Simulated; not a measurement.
## Run report: CH3BF3, geometry relaxation (part 1 of 2)

- system: CH3BF3, multiplicity 2
- method: UKS PBE0-D4/def2-TZVP

The geometry is a transition state displaced along its imaginary mode. The reaction was set up to form H1–C3 and to break H1–B2 (atoms counted from 1 in the order of the input); sticks are drawn by distance alone. Figures and captions count atoms from 1; the log counts them from 0 in places.

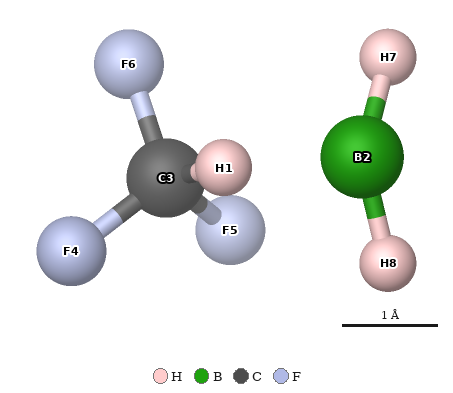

Fig. 1: The structure as given in the input (ball-and-stick view, seen at a tilt; atoms are numbered from 1 in the order of the input). Bond lengths as drawn: B–H 1.16 to 1.25 Å, C–F 1.29 to 1.34 Å and C–H 1.04 Å.

**The input**
```yaml
crystal:
  periodic: [false, false, false]
  atoms:
    - {symbol: H, position_ang: [-0.087064, -0.165692, 0.511999]}
    - {symbol: B, position_ang: [1.326425, -0.715509, 0.351805]}
    - {symbol: C, position_ang: [-0.824460, 0.355853, 0.004845]}
    - {symbol: F, position_ang: [-1.981739, -0.129289, 0.313469]}
    - {symbol: F, position_ang: [-0.664515, 0.260074, -1.326678]}
    - {symbol: F, position_ang: [-0.714297, 1.621056, 0.336467]}
    - {symbol: H, position_ang: [1.902774, 0.380387, 0.148911]}
    - {symbol: H, position_ang: [1.042875, -1.606779, -0.340719]}
basis:
  gaussian: {orbitals: def2-TZVP}
magnetization: {spin_polarized: true, initial_magnetization: 1}
hamiltonian: {xc: pbe0, dispersion: d4}
relax: {f_tol: 0.005, max_steps: 200}
```

Run as:
```bash
dft run in.yaml --threads 8 --pin off --events-out ev --progress --plain --max-ram 19148MiB
```

**Log**
```
Functional definition: PBE0
  name "PBE0"
  cite "Adamo & Barone, J. Chem. Phys. 110, 6158 (1999) doi:10.1063/1.478522"
  cite "Perdew, Burke & Ernzerhof, Phys. Rev. Lett. 77, 3865 (1996) doi:10.1103/PhysRevLett.77.3865"
  parent pbe
  parameter a = 0.25
  parameter kappa = 0.804
  parameter beta = 0.06672455060314922
  exchange = (1 - a)*pbe_x(kappa = kappa, mu = beta*pi^2/3) + a*exact_x
  correlation = pbe_c(beta = beta)
949 factors; their error is unknown
mean field evaluation 1: about -9901.5791 eV, gradient 2.4e1 eV
mean field evaluation 2: about -9901.2951 eV, gradient 2.8e1 eV
mean field evaluation 4: about -9903.3590 eV, gradient 7.8e-1 eV
mean field evaluation 8: about -9903.3608 eV, gradient 5.3e-2 eV
mean field evaluation 16: about -9903.3902 eV, gradient 3.0e-3 eV
mean field -9903.39015840 eV, -363.9428755623 hartree, gradient 1.2e-5 eV, S^2 0.752329; 0 other end points of the search recorded, 0 dependent functions left out
the calculation of the forces begins
reference -9903.39018652 eV, -363.9428765955 hartree; 21, 20 occupied and 152, 153 virtual orbitals, 949 factors
relax step   1: F+E_penalty+E_count = -9903.48294427 eV  Δ(F+E_penalty+E_count) = +0.000e0 eV  max|allowed force component| = 3.003e0 eV/Å  Δτ_max = 0.0000 Å  (34 SCF iters, accepted)
these checks for a lower state are left out or cut short: starts, cluster_reference, orbital_swaps, neighbouring_geometries, increment
949 factors; their error is unknown
mean field -9903.69705439 eV, -363.9541537818 hartree, gradient 4.4e-5 eV, S^2 0.752180; 0 other end points of the search recorded, 0 dependent functions left out
[... from here on the field's lines of each further geometry are left out, up to the last ...]
relax step   2: F+E_penalty+E_count = -9903.78795854 eV  Δ(F+E_penalty+E_count) = -3.050e-1 eV  max|allowed force component| = 1.266e0 eV/Å  Δτ_max = 0.1602 Å  (37 SCF iters, accepted)
relax step   3: F+E_penalty+E_count = -9903.85189697 eV  Δ(F+E_penalty+E_count) = -6.394e-2 eV  max|allowed force component| = 3.452e-1 eV/Å  Δτ_max = 0.1600 Å  (43 SCF iters, accepted)
relax step   4: F+E_penalty+E_count = -9903.89466781 eV  Δ(F+E_penalty+E_count) = -4.277e-2 eV  max|allowed force component| = 7.264e-1 eV/Å  Δτ_max = 0.1945 Å  (37 SCF iters, accepted)
relax step   5: F+E_penalty+E_count = -9903.91702045 eV  Δ(F+E_penalty+E_count) = -2.235e-2 eV  max|allowed force component| = 6.297e-1 eV/Å  Δτ_max = 0.1260 Å  (38 SCF iters, accepted)
relax step   6: F+E_penalty+E_count = -9903.94296795 eV  Δ(F+E_penalty+E_count) = -2.595e-2 eV  max|allowed force component| = 1.809e-1 eV/Å  Δτ_max = 0.1948 Å  (39 SCF iters, accepted)
relax step   7: F+E_penalty+E_count = -9903.96546281 eV  Δ(F+E_penalty+E_count) = -2.249e-2 eV  max|allowed force component| = 4.887e-1 eV/Å  Δτ_max = 0.1928 Å  (41 SCF iters, accepted)
relax step   8: F+E_penalty+E_count = -9903.96233724 eV  Δ(F+E_penalty+E_count) = +3.126e-3 eV  max|allowed force component| = 7.689e-1 eV/Å  Δτ_max = 0.1950 Å  (45 SCF iters, rejected (line search))
relax step   9: F+E_penalty+E_count = -9903.98049837 eV  Δ(F+E_penalty+E_count) = -1.504e-2 eV  max|allowed force component| = 2.601e-1 eV/Å  Δτ_max = 0.0945 Å  (38 SCF iters, accepted)
relax step  10: F+E_penalty+E_count = -9903.98912538 eV  Δ(F+E_penalty+E_count) = -8.627e-3 eV  max|allowed force component| = 1.181e-1 eV/Å  Δτ_max = 0.1000 Å  (38 SCF iters, accepted)
relax step  11: F+E_penalty+E_count = -9903.99092584 eV  Δ(F+E_penalty+E_count) = -1.800e-3 eV  max|allowed force component| = 2.739e-1 eV/Å  Δτ_max = 0.1463 Å  (39 SCF iters, accepted)
relax step  12: F+E_penalty+E_count = -9903.99656481 eV  Δ(F+E_penalty+E_count) = -5.639e-3 eV  max|allowed force component| = 1.414e-1 eV/Å  Δτ_max = 0.0400 Å  (39 SCF iters, accepted)
relax step  13: F+E_penalty+E_count = -9904.00758044 eV  Δ(F+E_penalty+E_count) = -1.102e-2 eV  max|allowed force component| = 1.632e-1 eV/Å  Δτ_max = 0.1951 Å  (43 SCF iters, accepted)
relax step  14: F+E_penalty+E_count = -9904.01921540 eV  Δ(F+E_penalty+E_count) = -1.163e-2 eV  max|allowed force component| = 2.799e-1 eV/Å  Δτ_max = 0.1950 Å  (41 SCF iters, accepted)
relax step  15: F+E_penalty+E_count = -9904.02503137 eV  Δ(F+E_penalty+E_count) = -5.816e-3 eV  max|allowed force component| = 2.920e-1 eV/Å  Δτ_max = 0.1605 Å  (37 SCF iters, accepted)
relax step  16: F+E_penalty+E_count = -9904.03000569 eV  Δ(F+E_penalty+E_count) = -4.974e-3 eV  max|allowed force component| = 1.224e-1 eV/Å  Δτ_max = 0.0557 Å  (37 SCF iters, accepted)
relax step  17: F+E_penalty+E_count = -9904.03232268 eV  Δ(F+E_penalty+E_count) = -2.317e-3 eV  max|allowed force component| = 1.281e-1 eV/Å  Δτ_max = 0.0257 Å  (39 SCF iters, accepted)
relax step  18: F+E_penalty+E_count = -9904.03253042 eV  Δ(F+E_penalty+E_count) = -2.077e-4 eV  max|allowed force component| = 7.853e-3 eV/Å  Δτ_max = 0.0035 Å  (37 SCF iters, accepted)
the calculation of the forces begins
reference -9903.95040607 eV, -363.9634642844 hartree; 21, 20 occupied and 152, 153 virtual orbitals, 949 factors
relax step  19: F+E_penalty+E_count = -9904.03254637 eV  Δ(F+E_penalty+E_count) = -1.594e-5 eV  max|allowed force component| = 9.104e-4 eV/Å  Δτ_max = 0.0043 Å  (37 SCF iters, accepted)
949 factors; their error is unknown
mean field evaluation 160: about -9903.9504 eV, gradient 5.0e-5 eV
```

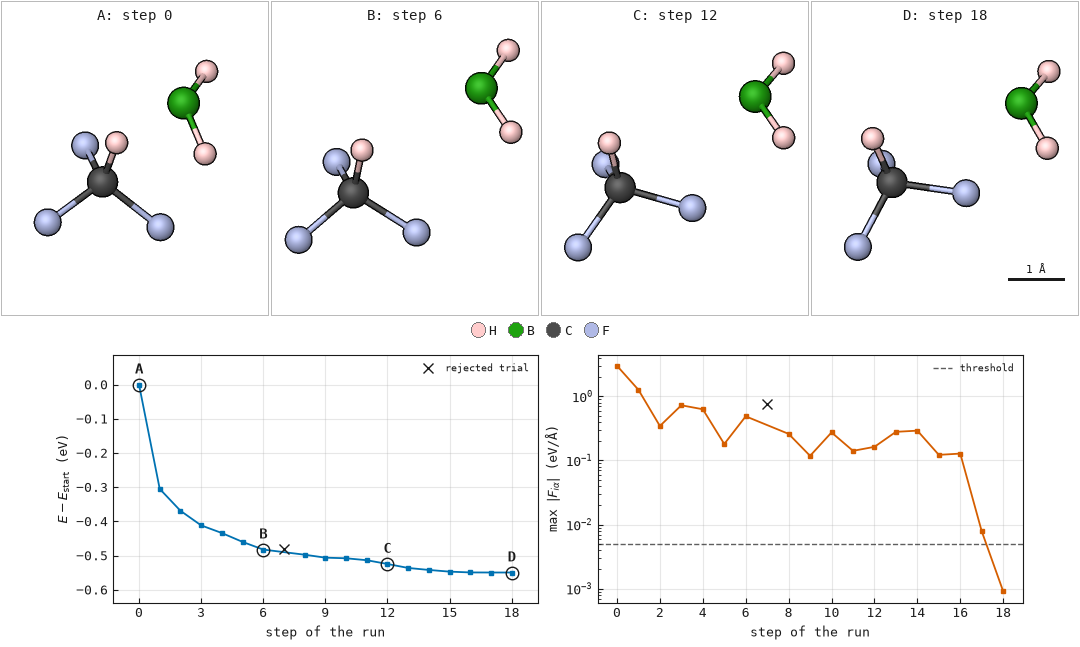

Fig. 2: Frames of the relaxation (ball-and-stick view, seen at a tilt) above the curves, on which the letters mark them (the first geometry is step 0 here and step 1 in the log).

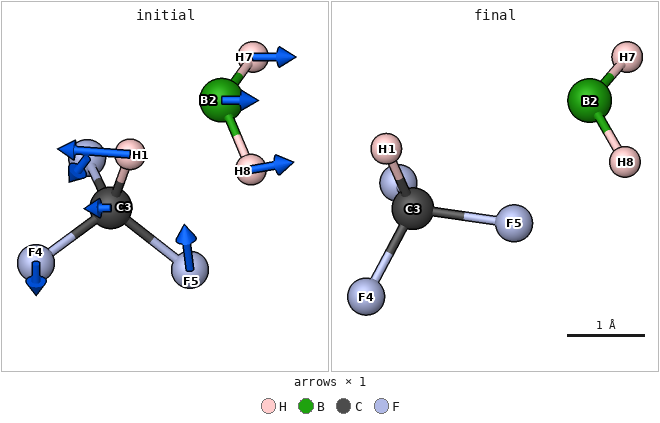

Fig. 3: Before (left) and after (right) the relaxation, at one scale (ball-and-stick view, seen at a tilt). The blue arrows give the displacements, at true length. After 18 geometry steps the energy has fallen by 0.550 eV. Largest force component: 3 eV/Å at the start, 0.00091 eV/Å at the end. The line search rejected the trial step at point 7 (counted from 0) and went back. H1 moves most after the best rigid fit: 0.98 Å. By element the largest moves are H 0.98 Å, F 0.71 Å, B 0.50 Å, C 0.38 Å. Distances before and after: B2–H7 1.255 → 1.190 Å, H1–C3 1.036 → 1.092 Å, C3–F4 1.292 → 1.325 Å, B2–H8 1.164 → 1.189 Å. Among the angles that change: H1–C3–F6 107.6° → 111.3°, F4–C3–F6 112.1° → 109.0°, H7–B2–H8 133.2° → 130.4°. (Atoms are counted from 1 in the order of the input.)

```
mean field -9903.95037550 eV, -363.9634631610 hartree, gradient 5.0e-5 eV, S^2 0.752077; 1 other end points of the search recorded, 0 dependent functions left out
the calculation of the forces begins
reference -9903.95040607 eV, -363.9634642844 hartree; 21, 20 occupied and 152, 153 virtual orbitals, 949 factors
Total energy: -9904.03257694 eV, -363.9664840081 hartree
Atom 0 at    -0.788339     0.132910     1.148864 Å, force    -0.000400     0.000146     0.000347 eV/Å
Atom 1 at     1.688522    -0.852401     0.096890 Å, force     0.000328     0.000213    -0.000679 eV/Å
Atom 2 at    -1.113435     0.501804     0.174090 Å, force     0.000198    -0.000275     0.000911 eV/Å
Atom 3 at    -2.308253     0.027950    -0.149575 Å, force    -0.000056    -0.000469    -0.000360 eV/Å
Atom 4 at    -0.238983     0.095572    -0.772133 Å, force     0.000897    -0.000232    -0.000635 eV/Å
Atom 5 at    -1.152944     1.826516     0.148822 Å, force    -0.000386     0.000770     0.000021 eV/Å
Atom 6 at     2.343655     0.119086    -0.109237 Å, force     0.000137    -0.000087     0.000118 eV/Å
Atom 7 at     1.569775    -1.851336    -0.537620 Å, force    -0.000718    -0.000067     0.000277 eV/Å
Dipole moment:    -0.005275    -0.033391     0.174716 e Å
```

**Trajectory as extended XYZ (Å, eV, eV/Å), 19 frames, from step=1 to step=19**
```
8
Properties=species:S:1:pos:R:3:forces:R:3 step=1 energy=-9903.48294
H    -0.0871   -0.1657    0.5120    1.7231  -1.6463   1.8456
B     1.3264   -0.7155    0.3518    1.5157   1.3109   0.3503
C    -0.8245    0.3559    0.0048   -1.0762   1.8403  -3.0028
F    -1.9817   -0.1293    0.3135   -1.1626  -0.3096   0.5337
F    -0.6645    0.2601   -1.3267   -0.1010  -0.0096   0.3213
F    -0.7143    1.6211    0.3365   -0.3042   0.5590   0.3168
H     1.9028    0.3804    0.1489   -0.5788  -1.2585   0.1106
H     1.0429   -1.6068   -0.3407   -0.0161  -0.4863  -0.4755
8
Properties=species:S:1:pos:R:3:forces:R:3 step=2 energy=-9903.78796
H    -0.0954   -0.1558    0.5138    0.3423  -0.4665   0.5355
B     1.3961   -0.7420    0.3734    0.6610   0.2057   0.0450
C    -0.8822    0.3983   -0.0152   -0.0335   0.5700  -1.2663
F    -2.0418   -0.1000    0.3243   -0.5963  -0.1388   0.2746
F    -0.7479    0.3081   -1.3438   -0.0201   0.0073   0.3430
F    -0.7954    1.6672    0.3341   -0.1640   0.2160   0.1203
H     1.9752    0.2910    0.1518   -0.1549  -0.2942   0.0461
H     1.1915   -1.6666   -0.3382   -0.0344  -0.0997  -0.0983
8
Properties=species:S:1:pos:R:3:forces:R:3 step=3 energy=-9903.85190
H    -0.1506   -0.1504    0.5817    0.0719  -0.0471  -0.0464
B     1.5441   -0.8029    0.3734   -0.0309   0.1043  -0.0360
C    -0.8983    0.4086   -0.0183   -0.1790   0.0137   0.3452
F    -2.0952   -0.0626    0.3105   -0.1373  -0.0110  -0.1080
F    -0.7166    0.2720   -1.3205   -0.0034   0.0536   0.0019
F    -0.8384    1.6914    0.3126    0.0180   0.0638  -0.1417
H     1.9751    0.2856    0.1470    0.1364  -0.0810   0.0069
H     1.1798   -1.6417   -0.3864    0.1243  -0.0961  -0.0218
8
Properties=species:S:1:pos:R:3:forces:R:3 step=4 energy=-9903.89467
H    -0.2291   -0.1288    0.5862   -0.1172   0.1525  -0.2552
B     1.6104   -0.8307    0.3753    0.1228   0.1046  -0.2370
C    -0.9811    0.4420   -0.0146   -0.0592  -0.1925   0.7264
F    -2.1908   -0.0169    0.3069    0.0316   0.0402  -0.1425
F    -0.7939    0.3021   -1.3135    0.0323   0.0116  -0.1977
F    -0.9179    1.7285    0.3085    0.0274   0.0248  -0.1199
H     2.1559    0.2140    0.1437   -0.0784  -0.1915   0.0982
H     1.3465   -1.7101   -0.3923    0.0406   0.0503   0.1276
```

Run time: the PBE0-D4/def2-TZVP run behind this (8 atoms in its input) took 39 s on 8 threads of Arm Neoverse V1. The host was shared with other jobs. The program was a development build.
